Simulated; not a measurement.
Single-point calculation of WC

System: WC (Amm2, 8 atoms in the cell).
Method: DFT PBE, scalar-relativistic, plane waves, PAW, no spin polarisation.

The structure derives from a Materials Project entry. It belongs to a series of runs on one base structure; here: atom 1 (W) moved +0.150 A along Cartesian [1 1 0]. Figures and captions count atoms from 1; the log counts them from 0 in places.

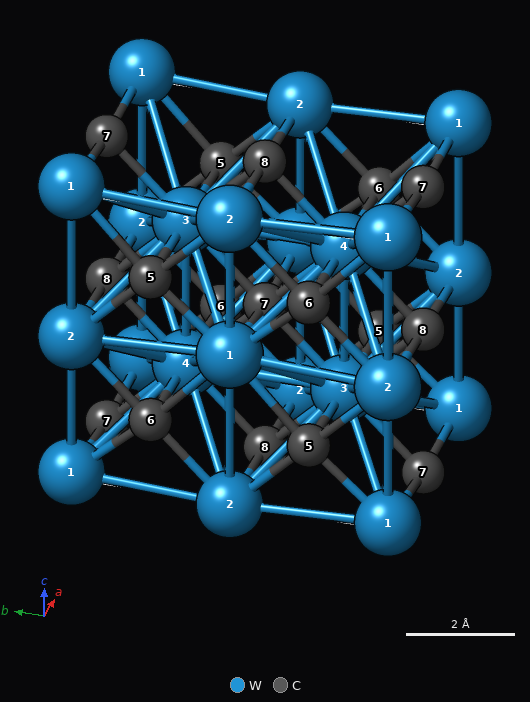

The structure (ball-and-stick view of the cell 2 times as large as that of the calculation, set on its symmetry axes, seen at an oblique angle; atoms are numbered from 1 in the order of the input).

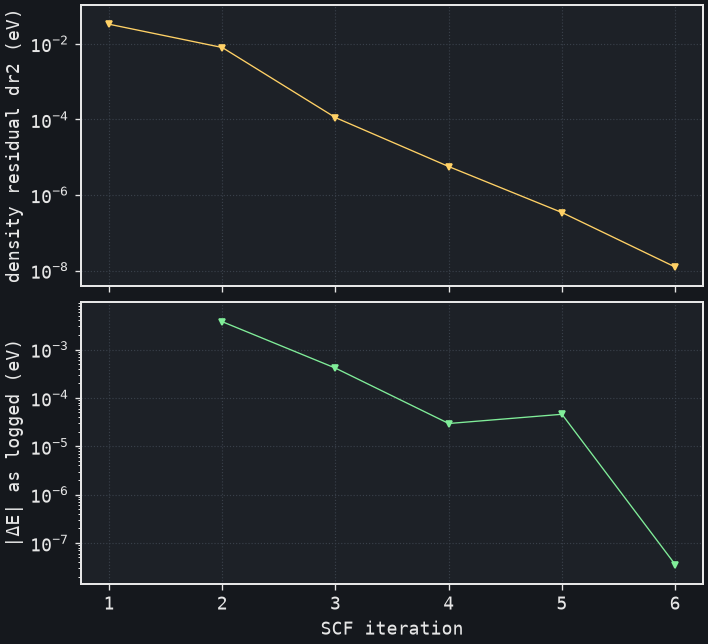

Convergence of the self-consistent field: density residual dr2 and size of the energy change against the SCF iteration. The residual falls at every step.

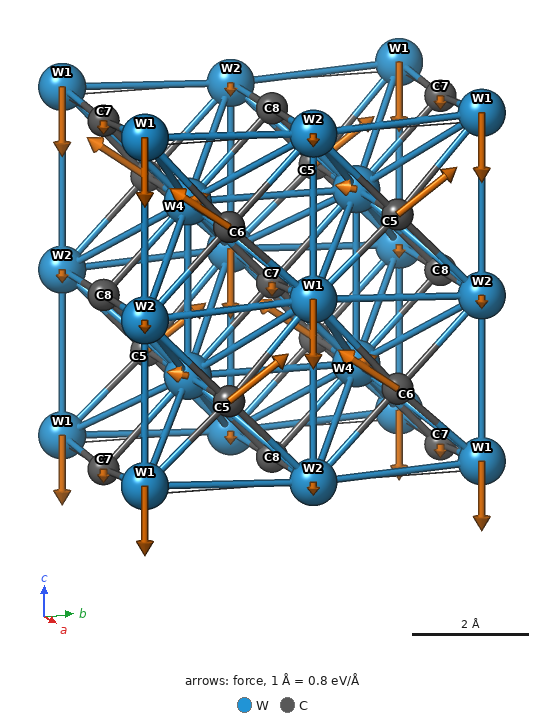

Forces on the atoms as orange arrows (ball-and-stick view of the cell 2 times as large as that of the calculation, set on its symmetry axes, seen slightly off an axis; atoms are numbered from 1 in the order of the input); the smallest are left out. The largest act on C5, C6 (1.08 eV/Å); W1 (1.01 eV/Å); W3, W4 (0.33 eV/Å). The geometry is not a stationary point of this energy.

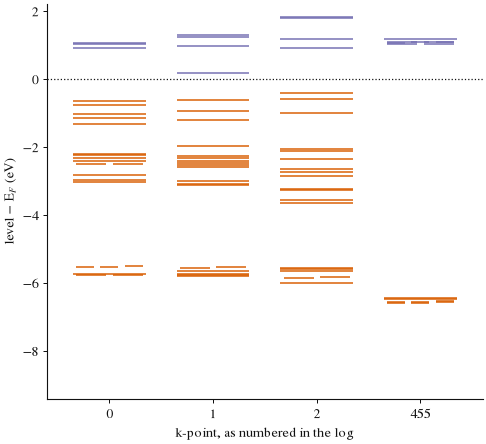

Kohn–Sham levels near the Fermi level (dotted) at the few k-points that the log prints; levels within 0.02 eV of each other stand side by side. The system is metallic on the full mesh.

The input and output of the run follow.

Input file
```yaml
crystal:
  lattice:
    - [4.3800217153, 0.0, 0.0]
    - [0.0, -4.3800217153, 0.0]
    - [0.0, 0.0, -4.3800217153]
  atoms:
    - { symbol: W, position: [0.0242158656, 0.9757841344, 1.0] }
    - { symbol: W, position: [0.5, 0.5, 1.0] }
    - { symbol: W, position: [0.5, 1.0, 0.5] }
    - { symbol: W, position: [0.0, 0.5, 0.5] }
    - { symbol: C, position: [0.5, 0.0, 0.0] }
    - { symbol: C, position: [0.0, 0.5, 0.0] }
    - { symbol: C, position: [0.0, 0.0, 0.5] }
    - { symbol: C, position: [0.5, 0.5, 0.5] }
basis:
  ecutwfc: 420
kpoints:
  mp_grid: { grid: [14, 14, 14] }
hamiltonian:
  xc: pbe
scf:
  occupations: { method: gaussian, width: 0.15 }
output:
  forces: true
  stress: true
  eigenvalues: true
```

Launch command:
```bash
dft run input.yaml --threads 1 --pin off --max-ram 2560MiB --backend cpu --events-out ev --progress --plain --runs-dir out
```

Output
```
Engine: dft, aarch64-unknown-linux-gnu
Pseudopotentials: kind: paw
Pseudopotential: W, paw, valence charge 14, recommended cutoff 420 eV (normal), W.paw
Pseudopotential: C, paw, valence charge 4, recommended cutoff 420 eV (normal), C.paw
Functional definition: PBE
  parameter kappa = 0.804
  parameter beta = 0.06672455060314922
  exchange = pbe_x(kappa = kappa, mu = beta*pi^2/3)
  correlation = pbe_c(beta = beta)
Crystal: 8 atoms, lattice volume = 84.029 Å³
Basis set: ecut = 420 eV, 1647 PW (Γ), exchange–correlation on 60×60×60 points (8 copies of the dense FFT grid, shifted against one another)
Bands: 44, of which v1, the nominal top of the filled ones, is band 36 counted from 1 (35 counted from 0)
Symmetry: 4 space group operations
Space group: Amm2 (ITA 38), of the structure as read, at distance tolerance 4.4e-5 Å
k-points: 456 of 2744 (time reversal used)
Non-local potential: W, projectors of the file, l = 0: 3, l = 1: 2, l = 2: 2, l = 3: 1
Non-local potential: C, projectors of the file, l = 0: 2, l = 1: 2, l = 2: 1
PAW form: soft (Blöchl's): semilocal exchange-correlation on the pseudo side does not see the compensation charge
PAW one-centre angular grid: W, 590 points (default); XC on 64 Gauss nodes
PAW one-centre angular grid: C, 110 points (default); XC on 64 Gauss nodes
Initial density: superposition of atomic densities (neutral atoms: chi_scale 0, normalization atom), corrected by the library's trained network
Initial wavefunctions: pseudopotential atomic-orbital guess
Functional: x = pbe(κ = 0.804, μ = 0.2195149727645171), c = pbe(β = 0.06672455060314922)
SCF iter   1: F=—  HF=-42540.614509 eV  |F-HF|=—  |Δ(HF+E_count)|=         —  Δρ=6.14e-3  dr2=3.33e-2  ethr=1.77e-3  ⟨swp⟩=4.9  Hψ=76408  notcnv=0
preconditioner: auto → Kerker (q_TF=auto, 2.659 Å⁻¹)  [metal: Δε(μ)=0.003 eV  Ē_g=7.948 eV  σ=0.150 eV  W_gap=0.01  n_scr=26 (ndim 8)  ℏωp=25.6 eV  f_vac=0.000  D(μ)=3.75/eV (n_scr^D=26)]
SCF iter   2: F=—  HF=-42540.610750 eV  |F-HF|=—  |Δ(HF+E_count)|=   3.76e-3  Δρ=3.16e-3  dr2=8.05e-3  ethr=4.62e-5  ⟨swp⟩=1.3  Hψ=23904  notcnv=0
SCF iter   3: F=—  HF=-42540.610338 eV  |F-HF|=—  |Δ(HF+E_count)|=   4.12e-4  Δρ=4.71e-4  dr2=1.12e-4  ethr=1.12e-5  ⟨swp⟩=2.0  Hψ=28065  notcnv=0
SCF iter   4: F=—  HF=-42540.610368 eV  |F-HF|=—  |Δ(HF+E_count)|=   2.95e-5  Δρ=7.27e-5  dr2=5.67e-6  ethr=1.56e-7  ⟨swp⟩=2.0  Hψ=28236  notcnv=0
SCF iter   5: F=—  HF=-42540.610414 eV  |F-HF|=—  |Δ(HF+E_count)|=   4.58e-5  Δρ=1.71e-5  dr2=3.44e-7  ethr=7.88e-9  ⟨swp⟩=2.0  Hψ=28427  notcnv=0
SCF iter   6: F=-42540.610414 eV  HF=-42540.610414 eV  |F-HF|=5.72e-9  |Δ(HF+E_count)|=   3.58e-8  Δρ=3.66e-6  dr2=1.24e-8  ethr=1.39e-10  ⟨swp⟩=8.6  Hψ=82837  notcnv=0
SCF 1 converged in 6 iterations: F = -42540.610414 eV  dr2 = 1.24e-8
  greatest PAW one-centre occupation: 1.000 electrons in one spin orbital (limit 2), on the W atom at site 3 (counted from 0), in its partial waves of l = 0
SCF converged after 6 iterations
Free energy (F): -42540.610414 eV
Harris-Foulkes:  -42540.610414 eV  (|F-HF|=5.72e-9)
Internal energy: -42540.567726 eV  (E = F + TS)
E sigma→0 (E₀):  -42540.589070 eV
Entropy (-TS):   -0.042688 eV (-5.336 meV/atom)
Fermi energy:    21.799569 eV
--- Per-component energies (eV) ---
  E_band       = -241.782070
  E_kinetic    = 2167.987602
  E_local      = -2644.071275  (includes V_loc(G=0)·N_el)
  E_nonlocal   = 105.554253
  E_hartree    = 926.807917
  E_xc         = -1264.410325
  E_vxc        = -1199.476334  (∫ρ·V_xc dr)
  E_paw        = -34645.508026  (= ΣΔE_a)
  E_vpaw       = -525.391585  (= ΣTr[D̂ρ^β])
  E_aug_tail   = -0.000235  (compensation charges beyond the density's cutoff)
  E_ewald      = -7186.927636
  E_smearing   = -0.042688  (= −TS)
  E_closure    = -0.000000  (closes the sum)
  Σ components = -42540.610414   (vs F -42540.610414, Δ=0.00e0)
--- Forces (eV/Å), atoms counted from 1 ---
  atom   1  W     -0.71161305    -0.71161305     0.00000000
  atom   2  W     -0.14057259    -0.14057259     0.00000000
  atom   3  W     -0.17033959     0.28612155     0.00000000
  atom   4  W      0.28612155    -0.17033959     0.00000000
  atom   5  C      1.06224031    -0.18739443     0.00000000
  atom   6  C     -0.18739443     1.06224031     0.00000000
  atom   7  C     -0.14418069    -0.14418069     0.00000000
  atom   8  C      0.00573711     0.00573711     0.00000000
  max |Σ_I F_I| component: 1.38e-6 eV/Å
--- Stress (GPa, compression-positive) ---
        2.425772      -0.399974       0.000000
       -0.399974       2.425772       0.000000
        0.000000       0.000000      -1.124545
  P = ⅓ Tr σ = 1.2423 GPa (12.423 kbar)
--- Band table (eV; the first three rows and the last of 456) ---
  k-point 0: bands = ["-53.5200", "-53.4849", "-53.4534", "-53.4046", "-18.0829", "-18.0807", "-18.0736", "-17.7718", "-17.7580", "-17.7555", "-17.7445", "-17.7434", "-17.7297", "-17.5325", "-17.5322", "-17.5231", "6.0314", "8.2232", "8.2608", "8.2618", "16.0304", "16.0418", "16.0630", "16.2686", "16.2725", "16.2845", "18.7585", "18.8417", "18.9655", "19.2954", "19.3025", "19.3727", "19.4713", "19.5675", "19.5924", "20.4774", "20.6571", "20.7827", "21.0453", "21.1439", "22.7123", "22.8268", "22.8672", "24.1103"]
  k-point 1: bands = ["-53.5196", "-53.4849", "-53.4537", "-53.4047", "-18.0792", "-18.0746", "-18.0698", "-17.7750", "-17.7627", "-17.7529", "-17.7447", "-17.7430", "-17.7286", "-17.5392", "-17.5349", "-17.5254", "6.0794", "8.2482", "8.2863", "8.2976", "15.9961", "16.0360", "16.0678", "16.1504", "16.2495", "16.2682", "18.6758", "18.7076", "18.7960", "19.2182", "19.2543", "19.3302", "19.3747", "19.4725", "19.5435", "19.8366", "20.5860", "20.8674", "21.1956", "21.9761", "22.7722", "23.0486", "23.0825", "24.1107"]
  k-point 2: bands = ["-53.5184", "-53.4849", "-53.4547", "-53.4050", "-18.0681", "-18.0586", "-18.0566", "-17.7829", "-17.7756", "-17.7559", "-17.7396", "-17.7394", "-17.7255", "-17.5597", "-17.5420", "-17.5322", "6.2211", "8.2908", "8.3820", "8.4042", "15.7888", "15.9524", "15.9668", "16.1341", "16.1953", "16.2290", "18.1584", "18.2462", "18.5326", "18.5629", "18.9539", "19.0655", "19.1510", "19.4486", "19.6907", "19.7327", "20.8089", "21.2151", "21.3793", "22.7114", "22.9901", "23.5887", "23.6194", "24.0688"]
  k-point 455: bands = ["-53.4976", "-53.4976", "-53.4577", "-53.4103", "-18.1578", "-18.1377", "-18.1342", "-18.1265", "-17.6379", "-17.6263", "-17.6185", "-17.6143", "-17.6064", "-17.5755", "-17.5672", "-17.5552", "10.6071", "10.6280", "10.6385", "10.6410", "12.0315", "12.0432", "12.0440", "12.0944", "15.2122", "15.2149", "15.2319", "15.2372", "15.2484", "15.2565", "15.3152", "15.3670", "22.8184", "22.8269", "22.8666", "22.8827", "22.8841", "22.8875", "22.8898", "22.9695", "24.0649", "24.1382", "24.2154", "24.2184"]
```

Summary

```tsv
quantity	value
outcome	converged
space group (tolerance 0.01 Å)	Amm2 (38)
electrons treated	72
free energy	−42540.6104 eV
Fermi energy	21.800 eV
gap on the k-point mesh	none (metallic)
pressure	1.24 GPa
largest force (length of the vector)	1.079 eV/Å
hardware	1 thread of Arm Neoverse V1, 24 GiB of memory available, shared host
wall time	2.4 min
peak memory	1.2 GiB
```

Remarks

Spin–orbit coupling is left out, which matters for W.
